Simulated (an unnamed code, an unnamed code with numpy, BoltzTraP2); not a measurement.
# Cd2SeS: Seebeck coefficient, 300 K against p-type doping, fitted and tested on a withheld row

System: Cd2SeS, 2 Cd, 1 Se and 1 S in the cell, space group P3m1. Cell as run: a = 4.165, b = 4.165, c = 6.810 Å, angles 90.0, 90.0, 120.0°, 4 atoms. From the study “Carriers in Cd2SeS”.

Method: DFT PBEsol+D3(BJ), scalar-relativistic, plane waves, PAW (unnamed code). Settings shared by all rows: cutoff 420 eV. Semilocal functionals usually give gaps that are too small, and light masses that are too light along with them. Spin–orbit coupling is left out, which can shift and split bands of the heavier elements.

Boltzmann transport in rigid bands with a constant relaxation time, without phonon drag. Mean of the diagonal.

The table, with one value held back:

```csv
p-type doping (cm⁻³),"Seebeck coefficient, 300 K (μV/K)"
1.000e17,749.7
1.000e18,551.4
3.000e18,457.1
1.000e19,?
3.000e19,262.5
1.000e20,168.5
3.000e20,98.1
1.000e21,52.0
```

**Question.** Choose a law, fit it, and give the withheld Seebeck coefficient, 300 K (p-type doping = 1.000e19 cm⁻³).

**Law.** For a non-degenerate semiconductor the Seebeck coefficient moves by (k/e) ln 10 = 198 μV/K for each decade of carriers, a straight line in log10 n. Only rows with |S| over 200 μV/K (a picked bound, near the onset of degeneracy) and past any maximum of |S| are used. In symbols, S = c0 + c1 log10 n, with Seebeck coefficient, 300 K in μV/K.

**Fit.** Least squares on 4 rows: the means are 18.2385 for log10 n and 505.175 for the value; the sums about the means are Sxx = 3.18153 and Sxy = -625.888. So c1 = Sxy/Sxx = -196.725 and c0 = 505.175 − c1 × 18.2385 = 4093.15.

```csv
p-type doping (cm⁻³),log10 n,computed,fit,computed − fit
1.000e17,17,749.7,748.83,0.87
1.000e18,18,551.4,552.10,-0.70
3.000e18,18.477,457.1,458.26,-1.16
3.000e19,19.477,262.5,261.54,0.96
```

The slope is -197 μV/K a decade, 99 % of the non-degenerate 198.

**Prediction.** At p-type doping = 1.000e19 cm⁻³, log10 n = 19, so the law predicts 355.38 μV/K. The computed value is 354.3 μV/K, 1.07 below the prediction (0.3 % of it). The row lies between fitted rows, so this is an interpolation. The miss is about equal to the rms residual of the fit, 0.94.

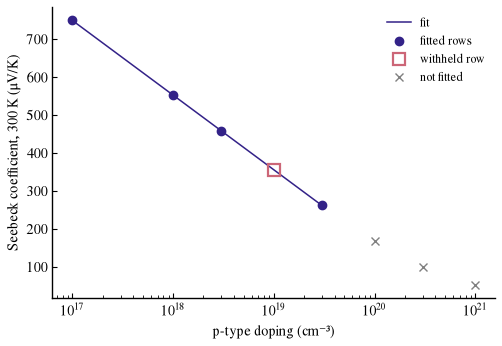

The rows, the fitted law and the withheld row.

Wall times in the study that this comes from, which may hold more runs than are used here (unnamed code, PBEsol+D3(BJ), Cd2SeS, 4 atoms, cutoff 420 eV), all on 2 threads of AMD EPYC 9R45 (Zen 5), shared host:

| run | k-mesh | dense mesh | runs | wall time |
| --- | --- | --- | --- | --- |
| SCF | 6×6×4 | – | 1 | 1.4 s |
| cell relaxation | 9×9×6 | – | 1 | 20 s |
| SCF | 9×9×6 | – | 1 | 5.8 s |
| cell relaxation | 9×9×4 | – | 2 | 4.5 to 5 s each |
| SCF, dense-mesh levels and bands, from a saved state | 9×9×4 | 18×18×10 | 1 | 16 s |
| SCF and states at listed k-points, from a saved state | 9×9×4 | – | 1 | 5.9 s |

[Launcher and loader lines and one remark on files are left out of these logs.]

[Logs are printed without paths, hosts, clocks, repeated set-up lines and the standing remarks that a program may print on its own settings, such as how far it seeks lower states.]

[Hosts, paths, dates, database ids (printed as entryN), source tags and the programs' standing remarks are cut or masked in the printed files.]
